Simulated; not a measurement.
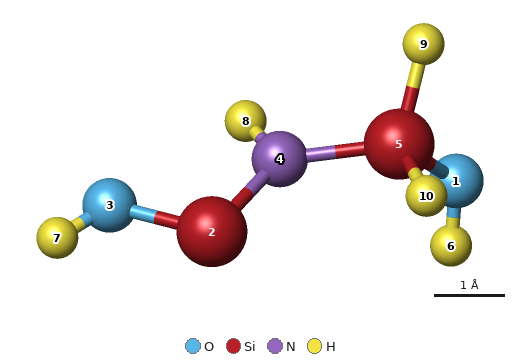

Figure 1. The structure (ball-and-stick view, seen at an oblique angle; atoms are numbered from 1 in the order of the input). Bond lengths as drawn: H–N 1.02 Å, H–O 0.96 Å, H–Si 1.48 to 1.49 Å, N–Si 1.72 to 1.73 Å and O–Si 1.64 to 1.67 Å.

# Run report: Si$_{2}$NH$_{5}$O$_{2}$, single-point calculation

Si$_{2}$NH$_{5}$O$_{2}$, computed with RKS wB97X-V/def2-TZVPP.

The geometry comes from this level: PBE0-D4/def2-TZVP.

## The input
```yaml
crystal:
  periodic: [false, false, false]
  atoms:
    - {symbol: O, position_ang: [-1.928219, 1.474712, -0.454343]}
    - {symbol: Si, position_ang: [1.190666, -1.316085, -0.470917]}
    - {symbol: O, position_ang: [1.219935, -2.498992, 0.701185]}
    - {symbol: N, position_ang: [0.190264, -0.195196, 0.369365]}
    - {symbol: Si, position_ang: [-0.309665, 1.361917, -0.190662]}
    - {symbol: H, position_ang: [-2.313140, 0.888878, -1.107744]}
    - {symbol: H, position_ang: [1.737481, -3.274125, 0.473457]}
    - {symbol: H, position_ang: [-0.126736, -0.483119, 1.290160]}
    - {symbol: H, position_ang: [-0.046433, 2.401827, 0.827405]}
    - {symbol: H, position_ang: [0.468948, 1.589184, -1.435005]}
basis:
  gaussian: {orbitals: def2-TZVPP}
hamiltonian: {xc: {name: wB97X-V}}
output: {orbitals: {seedname: orbitals}}
```

Run on 4 threads of Intel Xeon @ 2.50GHz, 15 GiB of memory available, shared host.

Command:
```bash
dft run in.yaml --threads 4 --pin off --events-out ev --progress --plain --max-ram 10444MiB
```

## The program's output
```
Functional definition: wB97X-V
  name "wB97X-V"
  cite "Mardirossian & Head-Gordon, Phys. Chem. Chem. Phys. 16, 9904 (2014) doi:10.1039/C3CP54374A"
  cite "Becke, J. Chem. Phys. 107, 8554 (1997) doi:10.1063/1.475007"
  cite "Vydrov & Van Voorhis, J. Chem. Phys. 133, 244103 (2010) doi:10.1063/1.3521275"
  parameter omega = 0.3/bohr
  parameter cx = 0.167
  parameter cx1 = 0.603
  parameter cx2 = 1.194
  parameter css0 = 0.556
  parameter css1 = -0.257
  parameter cos0 = 1.219
  parameter cos1 = -1.850
  parameter b = 6.0
  parameter c = 0.01
  exchange = spin_sum(e_x_unif_sr(omega)*poly(b97_u_x, 1 - cx, cx1, cx2)) + cx*exact_x_sr(omega) + exact_x_lr(omega)
  correlation = spin_sum(e_c_pw_same_spin*poly(b97_u_same, css0, css1))
      + integral(e_c_pw_opposite_spin*poly(b97_u_opposite, cos0, cos1)) + vv10(b, c)
1334 factors; their error is unknown
293 factors; integrals over basis functions are off by at most 9.6e-6 eV
mean field evaluation 1: about -21412.1399 eV, gradient 8.0e1 eV
mean field evaluation 2: about -21409.6795 eV, gradient 8.9e1 eV
mean field evaluation 4: about -21422.7756 eV, gradient 3.5e0 eV
mean field evaluation 8: about -21422.8042 eV, gradient 3.7e-2 eV
mean field evaluation 16: about -21422.8236 eV, gradient 5.9e-5 eV
mean field -21422.82356706 eV, -787.2742451780 hartree, gradient 5.9e-5 eV, S^2 0.000000; 0 other end points of the search recorded, 0 dependent functions left out
reference -21422.82356495 eV, -787.2742451004 hartree; 28, 28 occupied and 219, 219 virtual orbitals, 1334 factors
Total energy: -21422.82356495 eV, -787.2742451004 hartree
```

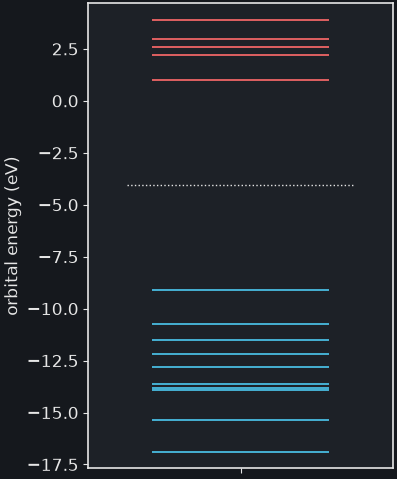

Figure 2. Orbital energies near the frontier; the dotted line parts filled from empty levels, and levels within 0.02 eV of each other stand side by side. Highest filled −9.10 eV, lowest empty 1.01 eV, 10.11 eV apart.

## Summary

- outcome: converged
- total energy: −21422.8236 eV
- SCF solution under orbital rotations: stable
- HOMO: −9.10 eV
- LUMO: 1.01 eV
- wall time: 6.5 s (CPU time 24 s)
- peak memory: 0.76 GiB
